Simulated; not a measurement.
The compound is KAgF3 (Cmmm).

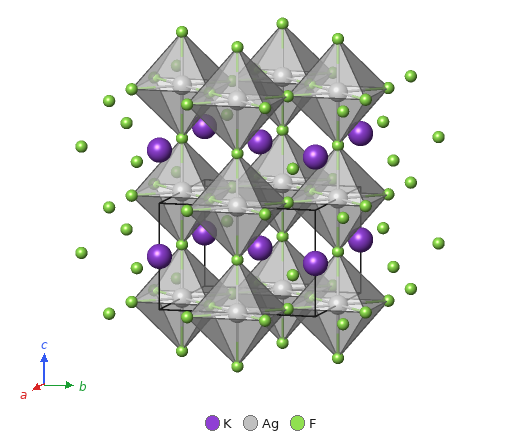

The structure (potassium purple, silver light grey, fluorine green). 1×1×2 conventional cells are drawn. Some periodic images of atoms are drawn too.

The structure is orthorhombic, space group Cmmm (No. 65). The conventional cell has a = 6.186 Å, b = 6.270 Å, c = 4.150 Å, α = 90.00°, β = 90.00°, γ = 90.00°. Nearest to K lie 12 F at 3.03 to 3.13 Å. Nearest to Ag lie 6 F at 2.08 to 2.20 Å. F has 2 Ag at 2.20 Å and 4 K at 3.03 Å nearest. Nearest to F lie 2 Ag at 2.08 Å and 4 K at 3.09 to 3.13 Å. Farther neighbours and most contacts between anions are not listed.

```cif
data_structure
_symmetry_space_group_name_H-M 'P 1'
_symmetry_Int_Tables_number 1
_cell_length_a 4.4040
_cell_length_b 4.4040
_cell_length_c 4.1500
_cell_angle_alpha 90.000
_cell_angle_beta 90.000
_cell_angle_gamma 90.773
_cell_volume 80.48
loop_
_atom_site_label
_atom_site_type_symbol
_atom_site_fract_x
_atom_site_fract_y
_atom_site_fract_z
_atom_site_occupancy
K1 K 0.00000 0.00000 0.50000 1
Ag2 Ag 0.50000 0.50000 0.00000 1
F3 F 0.50000 0.00000 0.00000 1
F4 F 0.00000 0.50000 0.00000 1
F5 F 0.50000 0.50000 0.50000 1
```

The cell and positions come from the Crystallography Open Database and are kept as given unless a step says otherwise. PAW set soft_2, made with PBE.

A constrained-RPA run (non-magnetic LDA; Ag d + anion p, bands v14 to v1, 4×4×4 mesh, medium accuracy) builds 14 functions on bands 8.0 eV wide, with 27.0 electrons in the window. The bare on-site interaction is 19.5 eV and the bare J 0.75 eV.

Q: What U and J survive the screening?

On the Ag d shell, U = 9.22 eV (47 % of the bare value), U′ = 8.04 eV, J = 0.59 eV.

The parent state is non-magnetic and the interaction static (zero frequency); U depends on the window and the orbitals, so it belongs to this model alone. A window that holds the anion p bands defines a model with explicit ligands; its U belongs to that model and is not the U of DFT+U.

Cost of the run (SCF and constrained RPA, LDA, KAgF3, 5 atoms, k-mesh 8×8×8, cutoff 420 eV, screening k-mesh 4×4×4): 24 min of wall time on 4 threads of Arm Neoverse N1, shared host.

[Paths, hosts, dates, memory and timing lines, banners, echoed tables and standing remarks are left out of the program output.]

[Logs are printed without paths, hosts, clocks, repeated set-up lines and the standing remarks that a program may print on its own settings, such as how far it seeks lower states.]

[Runs of the session that timed out or met a known fault of the program may be left out.]

[Hosts, paths, dates, database ids (printed as entryN), source tags and the programs' standing remarks are cut or masked in the printed files.]
